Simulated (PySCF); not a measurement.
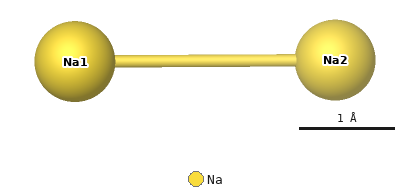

*The input geometry (ball-and-stick view, seen on its broad side; atoms are numbered from 1 in the order of the input). Sticks mark near contacts.*

Bond lengths as drawn: Na–Na 2.76 Å.

**Run report: Na2, geometry relaxation (part 1 of 2)**

System: Na2 (25681-79-2).
Method: SPW92/def2-TZVP, RKS (PySCF 2.14.0).

The atoms were displaced at random from an optimised geometry. Figures and captions count atoms from 1; the log counts them from 0 in places.

What the program printed:
```
PySCF version 2.14.0

[INPUT] num. atoms = 2
[INPUT] num. electrons = 22
[INPUT] charge = 0
[INPUT] spin (= nelec alpha-beta = 2S) = 0
[INPUT] symmetry False subgroup None
[INPUT] Mole.unit = angstrom
[INPUT] Symbol           X                Y                Z      unit          X                Y                Z       unit  Magmom
[INPUT]  1 Na    -0.034208000000   0.065337000000  -0.087982000000 AA   -0.064643751269   0.123469035801  -0.166261883891 Bohr   0.0
[INPUT]  2 Na    -0.053114000000  -0.039940000000   2.674526000000 AA   -0.100370913380  -0.075475661415   5.054121653028 Bohr   0.0

nuclear repulsion = 23.1610191977796
number of shells = 24
number of NR pGTOs = 106
number of NR cGTOs = 64
basis = def2-tzvp
ecp = {}
Create scanner for <class 'pyscf.grad.rks.Gradients'>
Create scanner for <class 'pyscf.dft.rks.RKS'>

#|     Arguments passed to driver run_optimizer():      |#
convergence_set           GAU_TIGHT
customengine              <pyscf.geomopt.geometric_solver.PySCFEngine object>
maxiter                   100
----------------------------------------------------------
Custom engine selected.
Bonds will be generated from interatomic distances less than 1.20 times sum of covalent radii
Creating artificial bond to isolated atom: 1-2
Creating artificial bond to isolated atom: 2-1
6 internal coordinates being used (instead of 6 Cartesians)
Internal coordinate system (atoms numbered from 1):
Distance 1-2
Translation-X 1-2
Translation-Y 1-2
Translation-Z 1-2
Rotation-A 1-2
Rotation-B 1-2
Rotation-C 1-2
<class 'geometric.internal.Distance'> : 1
<class 'geometric.internal.TranslationX'> : 1
<class 'geometric.internal.TranslationY'> : 1
<class 'geometric.internal.TranslationZ'> : 1
<class 'geometric.internal.RotationA'> : 1
<class 'geometric.internal.RotationB'> : 1
<class 'geometric.internal.RotationC'> : 1
> ===== Optimization Info: ====
> Job type: Energy minimization
> Maximum number of optimization cycles: 100
> Initial / maximum trust radius (Angstrom): 0.100 / 0.300
> Convergence Criteria:
> Will converge when all 5 criteria are reached:
>  |Delta-E| < 1.00e-06
>  RMS-Grad  < 1.00e-05
>  Max-Grad  < 1.50e-05
>  RMS-Disp  < 4.00e-05
>  Max-Disp  < 6.00e-05
> === End Optimization Info ===

Geometry optimization cycle 1
Cartesian coordinates (Angstrom)
 Atom        New coordinates             dX        dY        dZ
  Na  -0.034208   0.065337  -0.087982    0.000000  0.000000  0.000000
  Na  -0.053114  -0.039940   2.674526    0.000000  0.000000  0.000000

WARN: Mole.unit (angstrom) is changed to Bohr

New geometry
   1 Na    -0.034208000000   0.065337000000  -0.087982000000 AA   -0.064643751269   0.123469035801  -0.166261883891 Bohr
   2 Na    -0.053114000000  -0.039940000000   2.674526000000 AA   -0.100370913380  -0.075475661415   5.054121653028 Bohr

******** <class 'pyscf.scf.hf.RKS_Scanner'> ********
method = RKS_Scanner
initial guess = minao
damping factor = 0
level_shift factor = 0
DIIS = <class 'pyscf.scf.diis.CDIIS'>
diis_start_cycle = 1
diis_space = 8
diis_damp = 0
SCF conv_tol = 1e-09
SCF conv_tol_grad = None
SCF max_cycles = 50
direct_scf = True
direct_scf_tol = 1e-13
XC library pyscf.dft.libxc version 7.0.0
    S. Lehtola, C. Steigemann, M. J.T. Oliveira, and M. A.L. Marques.,  SoftwareX 7, 1–5 (2018)
XC functionals = spw92
    P. A. M. Dirac.,  Math. Proc. Cambridge Philos. Soc. 26, 376 (1930)
    F. Bloch.,  Z. Phys. 57, 545 (1929)
    J. P. Perdew and Y. Wang.,  Phys. Rev. B 45, 13244 (1992)
    Added extra digits to some constants as in the PBE routine (
radial grids:
    Treutler-Ahlrichs [JCP 102, 346 (1995); DOI:10.1063/1.469408] (M4) radial grids

becke partition: Becke, JCP 88, 2547 (1988); DOI:10.1063/1.454033
pruning grids: <function nwchem_prune>
grids dens level: 3
symmetrized grids: False
atomic radii adjust function: <function treutler_atomic_radii_adjust>
small_rho_cutoff = 0
Set gradient conv threshold to 3.16228e-05
Initial guess from minao.
tot grids = 36200
init E= -322.879624430808
  HOMO = -0.145144584249587  LUMO = -0.0772039959236155  gap/eV = 1.84876
cycle= 1 E= -322.878075194796  delta_E= 0.00155  |g|= 0.214  |ddm|= 1.07
  HOMO = -0.110168771849384  LUMO = -0.0606252995063183  gap/eV = 1.34815
cycle= 2 E= -322.881280712276  delta_E= -0.00321  |g|= 0.177  |ddm|= 0.342
  HOMO = -0.120156350554264  LUMO = -0.0647116280108193  gap/eV = 1.50873
cycle= 3 E= -322.885863826071  delta_E= -0.00458  |g|= 0.0062  |ddm|= 0.125
  HOMO = -0.121683849180907  LUMO = -0.0655336463894471  gap/eV = 1.52792
cycle= 4 E= -322.885881019276  delta_E= -1.72e-05  |g|= 0.00151  |ddm|= 0.0148
  HOMO = -0.121673704883055  LUMO = -0.065580550833479  gap/eV = 1.52637
cycle= 5 E= -322.885881311883  delta_E= -2.93e-07  |g|= 4.5e-05  |ddm|= 0.00102
  HOMO = -0.121664543226418  LUMO = -0.065585424435266  gap/eV = 1.52599
cycle= 6 E= -322.885881314463  delta_E= -2.58e-09  |g|= 1.14e-05  |ddm|= 0.000217
  HOMO = -0.121668161436953  LUMO = -0.0655884268396987  gap/eV = 1.52601
cycle= 7 E= -322.885881314523  delta_E= -6.07e-11  |g|= 1.73e-07  |ddm|= 2.6e-05
  HOMO = -0.121668222626211  LUMO = -0.0655885272805348  gap/eV = 1.52601
Extra cycle  E= -322.885881314523  delta_E= 5.68e-14  |g|= 7.02e-08  |ddm|= 1.07e-06
converged SCF energy = -322.885881314523

******** <class 'pyscf.grad.rhf.Gradients_Scanner'> for <class 'pyscf.scf.hf.RKS_Scanner'> ********
unit = Eh/Bohr
grid_response = False
--------------- RKS_Scanner gradients ---------------
         x                y                z
0 Na    -0.0000457536    -0.0002556623     0.0067478942
1 Na     0.0000457536     0.0002556623    -0.0067478942
----------------------------------------------
cycle 1: E = -322.885881315  dE = -322.886  norm(grad) = 0.00955003
Step    0 : Gradient = 6.753e-03/6.753e-03 (rms/max) Energy = -322.8858813145
RuntimeWarning: divide by zero encountered in scalar divide
Hessian Eigenvalues: 5.00000e-02 5.00000e-02 5.00000e-02 ... 5.00000e-02 5.00000e-02 1.00000e-01

Geometry optimization cycle 2
Cartesian coordinates (Angstrom)
 Atom        New coordinates             dX        dY        dZ
  Na  -0.034096   0.065983  -0.105837    0.000112  0.000646 -0.017855
  Na  -0.053226  -0.040586   2.692381   -0.000112 -0.000646  0.017855
New geometry
   1 Na    -0.034095778514   0.065982575741  -0.105837396464 AA   -0.064431683396   0.124688997145  -0.200003693055 Bohr
   2 Na    -0.053226221486  -0.040585575742   2.692381396464 AA   -0.100582981253  -0.076695622759   5.087863462192 Bohr

******** <class 'pyscf.scf.hf.RKS_Scanner'> ********
method = RKS_Scanner
initial guess = minao
damping factor = 0
level_shift factor = 0
DIIS = <class 'pyscf.scf.diis.CDIIS'>
diis_start_cycle = 1
diis_space = 8
diis_damp = 0
SCF conv_tol = 1e-09
SCF conv_tol_grad = None
SCF max_cycles = 50
direct_scf = True
direct_scf_tol = 1e-13
XC library pyscf.dft.libxc version 7.0.0
    S. Lehtola, C. Steigemann, M. J.T. Oliveira, and M. A.L. Marques.,  SoftwareX 7, 1–5 (2018)
XC functionals = spw92
    P. A. M. Dirac.,  Math. Proc. Cambridge Philos. Soc. 26, 376 (1930)
    F. Bloch.,  Z. Phys. 57, 545 (1929)
    J. P. Perdew and Y. Wang.,  Phys. Rev. B 45, 13244 (1992)
    Added extra digits to some constants as in the PBE routine (
radial grids:
    Treutler-Ahlrichs [JCP 102, 346 (1995); DOI:10.1063/1.469408] (M4) radial grids

becke partition: Becke, JCP 88, 2547 (1988); DOI:10.1063/1.454033
pruning grids: <function nwchem_prune>
grids dens level: 3
symmetrized grids: False
atomic radii adjust function: <function treutler_atomic_radii_adjust>
small_rho_cutoff = 0
Set gradient conv threshold to 3.16228e-05
tot grids = 36200
init E= -322.88988913795
  HOMO = -0.1220273098685  LUMO = -0.0667010987183358  gap/eV = 1.50550
cycle= 1 E= -322.886297118722  delta_E= 0.00359  |g|= 0.00273  |ddm|= 0.0125
  HOMO = -0.121329487278577  LUMO = -0.0659872253290938  gap/eV = 1.50594
cycle= 2 E= -322.886297391711  delta_E= -2.73e-07  |g|= 0.00217  |ddm|= 0.0026
  HOMO = -0.1212731242658  LUMO = -0.0659701545864619  gap/eV = 1.50487
cycle= 3 E= -322.886297953074  delta_E= -5.61e-07  |g|= 0.000194  |ddm|= 0.00147
  HOMO = -0.121300349379388  LUMO = -0.0659919702687208  gap/eV = 1.50502
cycle= 4 E= -322.886297958487  delta_E= -5.41e-09  |g|= 3.77e-06  |ddm|= 0.000195
  HOMO = -0.12130278902865  LUMO = -0.0659945669199171  gap/eV = 1.50501
cycle= 5 E= -322.886297958491  delta_E= -3.01e-12  |g|= 5.45e-07  |ddm|= 8.02e-06
  HOMO = -0.121302753340444  LUMO = -0.0659946253716956  gap/eV = 1.50501
Extra cycle  E= -322.886297958492  delta_E= -1.36e-12  |g|= 4.85e-07  |ddm|= 2.01e-06
converged SCF energy = -322.886297958492

******** <class 'pyscf.grad.rhf.Gradients_Scanner'> for <class 'pyscf.scf.hf.RKS_Scanner'> ********
unit = Eh/Bohr
grid_response = False
--------------- RKS_Scanner gradients ---------------
         x                y                z
0 Na    -0.0000377279    -0.0002112327     0.0055910967
1 Na     0.0000377279     0.0002112327    -0.0055910967
----------------------------------------------
cycle 2: E = -322.886297958  dE = -0.000416644  norm(grad) = 0.00791283
Step    1 : Displace = 1.787e-02/1.787e-02 (rms/max) Trust = 1.000e-01 (=) Grad = 5.595e-03/5.595e-03 (rms/max) E (change) = -322.8862979585 (-4.166e-04) Quality = 1.827
Hessian Eigenvalues: 1.71434e-02 5.00000e-02 5.00000e-02 ... 5.00000e-02 5.00000e-02 5.00001e-02

Geometry optimization cycle 3
Cartesian coordinates (Angstrom)
 Atom        New coordinates             dX        dY        dZ
  Na  -0.033578   0.069020  -0.192138    0.000517  0.003038 -0.086301
  Na  -0.053744  -0.043623   2.778682   -0.000517 -0.003038  0.086301
New geometry
   1 Na    -0.033578438741   0.069020469753  -0.192138284974 AA   -0.063454052912   0.130429784822  -0.363088736645 Bohr
   2 Na    -0.053743561258  -0.043623469754   2.778682284977 AA   -0.101560611737  -0.082436410438   5.250948505787 Bohr

******** <class 'pyscf.scf.hf.RKS_Scanner'> ********
method = RKS_Scanner
initial guess = minao
damping factor = 0
level_shift factor = 0
DIIS = <class 'pyscf.scf.diis.CDIIS'>
diis_start_cycle = 1
diis_space = 8
diis_damp = 0
SCF conv_tol = 1e-09
SCF conv_tol_grad = None
SCF max_cycles = 50
direct_scf = True
direct_scf_tol = 1e-13
XC library pyscf.dft.libxc version 7.0.0
    S. Lehtola, C. Steigemann, M. J.T. Oliveira, and M. A.L. Marques.,  SoftwareX 7, 1–5 (2018)
XC functionals = spw92
    P. A. M. Dirac.,  Math. Proc. Cambridge Philos. Soc. 26, 376 (1930)
    F. Bloch.,  Z. Phys. 57, 545 (1929)
    J. P. Perdew and Y. Wang.,  Phys. Rev. B 45, 13244 (1992)
    Added extra digits to some constants as in the PBE routine (
radial grids:
    Treutler-Ahlrichs [JCP 102, 346 (1995); DOI:10.1063/1.469408] (M4) radial grids

becke partition: Becke, JCP 88, 2547 (1988); DOI:10.1063/1.454033
pruning grids: <function nwchem_prune>
grids dens level: 3
symmetrized grids: False
atomic radii adjust function: <function treutler_atomic_radii_adjust>
small_rho_cutoff = 0
Set gradient conv threshold to 3.16228e-05
tot grids = 36200
init E= -322.905279841944
  HOMO = -0.123308735798565  LUMO = -0.0715953752752831  gap/eV = 1.40719
cycle= 1 E= -322.887294148402  delta_E= 0.018  |g|= 0.0123  |ddm|= 0.0534
  HOMO = -0.119630214700885  LUMO = -0.0679904825574535  gap/eV = 1.40519
cycle= 2 E= -322.887300364214  delta_E= -6.22e-06  |g|= 0.00989  |ddm|= 0.0124
  HOMO = -0.11949989356401  LUMO = -0.067965930316225  gap/eV = 1.40231
cycle= 3 E= -322.887311578317  delta_E= -1.12e-05  |g|= 0.000813  |ddm|= 0.00597
  HOMO = -0.119630213077927  LUMO = -0.0680697922609994  gap/eV = 1.40303
cycle= 4 E= -322.887311675048  delta_E= -9.67e-08  |g|= 3.76e-05  |ddm|= 0.000911
  HOMO = -0.1196304454934  LUMO = -0.0680755608121357  gap/eV = 1.40288
cycle= 5 E= -322.887311675359  delta_E= -3.12e-10  |g|= 1.41e-05  |ddm|= 0.000105
  HOMO = -0.119637933956609  LUMO = -0.068080148086489  gap/eV = 1.40296
Extra cycle  E= -322.887311675409  delta_E= -5.01e-11  |g|= 1.32e-05  |ddm|= 6.03e-05
converged SCF energy = -322.887311675409

******** <class 'pyscf.grad.rhf.Gradients_Scanner'> for <class 'pyscf.scf.hf.RKS_Scanner'> ********
unit = Eh/Bohr
grid_response = False
--------------- RKS_Scanner gradients ---------------
         x                y                z
0 Na    -0.0000050482    -0.0000300105     0.0008436245
1 Na     0.0000050482     0.0000300105    -0.0008436245
----------------------------------------------
cycle 3: E = -322.887311675  dE = -0.00101372  norm(grad) = 0.00119384
Step    2 : Displace = 8.636e-02/8.636e-02 (rms/max) Trust = 1.414e-01 (+) Grad = 8.442e-04/8.442e-04 (rms/max) E (change) = -322.8873116754 (-1.014e-03) Quality = 1.110
Hessian Eigenvalues: 1.45569e-02 5.00000e-02 5.00000e-02 ... 5.00000e-02 5.00000e-02 5.00001e-02

Geometry optimization cycle 4
Cartesian coordinates (Angstrom)
 Atom        New coordinates             dX        dY        dZ
  Na  -0.033507   0.069502  -0.207475    0.000072  0.000482 -0.015336
  Na  -0.053815  -0.044105   2.794019   -0.000072 -0.000482  0.015336
New geometry
   1 Na    -0.033506708765   0.069502138329  -0.207474782117 AA   -0.063318502901   0.131340006513  -0.392070515955 Bohr
   2 Na    -0.053815291235  -0.044105138330   2.794018782120 AA   -0.101696161747  -0.083346632130   5.279930285098 Bohr

******** <class 'pyscf.scf.hf.RKS_Scanner'> ********
method = RKS_Scanner
initial guess = minao
damping factor = 0
level_shift factor = 0
DIIS = <class 'pyscf.scf.diis.CDIIS'>
diis_start_cycle = 1
diis_space = 8
diis_damp = 0
SCF conv_tol = 1e-09
SCF conv_tol_grad = None
SCF max_cycles = 50
direct_scf = True
direct_scf_tol = 1e-13
XC library pyscf.dft.libxc version 7.0.0
    S. Lehtola, C. Steigemann, M. J.T. Oliveira, and M. A.L. Marques.,  SoftwareX 7, 1–5 (2018)
XC functionals = spw92
    P. A. M. Dirac.,  Math. Proc. Cambridge Philos. Soc. 26, 376 (1930)
    F. Bloch.,  Z. Phys. 57, 545 (1929)
    J. P. Perdew and Y. Wang.,  Phys. Rev. B 45, 13244 (1992)
    Added extra digits to some constants as in the PBE routine (
radial grids:
    Treutler-Ahlrichs [JCP 102, 346 (1995); DOI:10.1063/1.469408] (M4) radial grids

becke partition: Becke, JCP 88, 2547 (1988); DOI:10.1063/1.454033
pruning grids: <function nwchem_prune>
grids dens level: 3
symmetrized grids: False
atomic radii adjust function: <function treutler_atomic_radii_adjust>
small_rho_cutoff = 0
Set gradient conv threshold to 3.16228e-05
tot grids = 36200
init E= -322.890118924507
  HOMO = -0.120135511478951  LUMO = -0.069183555073927  gap/eV = 1.38647
cycle= 1 E= -322.887339615777  delta_E= 0.00278  |g|= 0.00183  |ddm|= 0.00919
  HOMO = -0.119301947739135  LUMO = -0.0684238231808107  gap/eV = 1.38446
cycle= 2 E= -322.887339833617  delta_E= -2.18e-07  |g|= 0.00145  |ddm|= 0.00292
  HOMO = -0.119331972747696  LUMO = -0.0684453575499697  gap/eV = 1.38470
cycle= 3 E= -322.887340075486  delta_E= -2.42e-07  |g|= 0.000119  |ddm|= 0.000757
  HOMO = -0.119357269744587  LUMO = -0.0684654360435175  gap/eV = 1.38484
cycle= 4 E= -322.887340077618  delta_E= -2.13e-09  |g|= 1.4e-05  |ddm|= 0.000162
  HOMO = -0.119354520252902  LUMO = -0.0684649004987889  gap/eV = 1.38478
cycle= 5 E= -322.887340077674  delta_E= -5.55e-11  |g|= 5.83e-06  |ddm|= 4.36e-05
  HOMO = -0.11935760804056  LUMO = -0.0684667638008056  gap/eV = 1.38481
Extra cycle  E= -322.887340077681  delta_E= -7.62e-12  |g|= 5.62e-06  |ddm|= 2.52e-05
converged SCF energy = -322.887340077681

******** <class 'pyscf.grad.rhf.Gradients_Scanner'> for <class 'pyscf.scf.hf.RKS_Scanner'> ********
unit = Eh/Bohr
grid_response = False
--------------- RKS_Scanner gradients ---------------
         x                y                z
0 Na    -0.0000002577    -0.0000033227     0.0001399003
1 Na     0.0000002577     0.0000033227    -0.0001399003
----------------------------------------------
cycle 4: E = -322.887340078  dE = -2.84023e-05  norm(grad) = 0.000197905
Step    3 : Displace = 1.534e-02/1.534e-02 (rms/max) Trust = 2.000e-01 (+) Grad = 1.399e-04/1.399e-04 (rms/max) E (change) = -322.8873400777 (-2.840e-05) Quality = 1.160
Hessian Eigenvalues: 1.21438e-02 5.00000e-02 5.00000e-02 ... 5.00000e-02 5.00000e-02 5.00001e-02

Geometry optimization cycle 5
Cartesian coordinates (Angstrom)
 Atom        New coordinates             dX        dY        dZ
  Na  -0.033511   0.069544  -0.210524   -0.000005  0.000042 -0.003050
  Na  -0.053811  -0.044147   2.797068    0.000005 -0.000042  0.003050
New geometry
   1 Na    -0.033511432138   0.069543726668  -0.210524430868 AA   -0.063327428783   0.131418597083  -0.397833516870 Bohr
   2 Na    -0.053810567861  -0.044146726669   2.797068430871 AA   -0.101687235865  -0.083425222701   5.285693286012 Bohr
```

Cost: the PySCF run behind this (2 atoms in its input) took 26 s on one thread of Intel Xeon at 2.5 GHz (Skylake/Cascade Lake). The host was shared with other jobs.
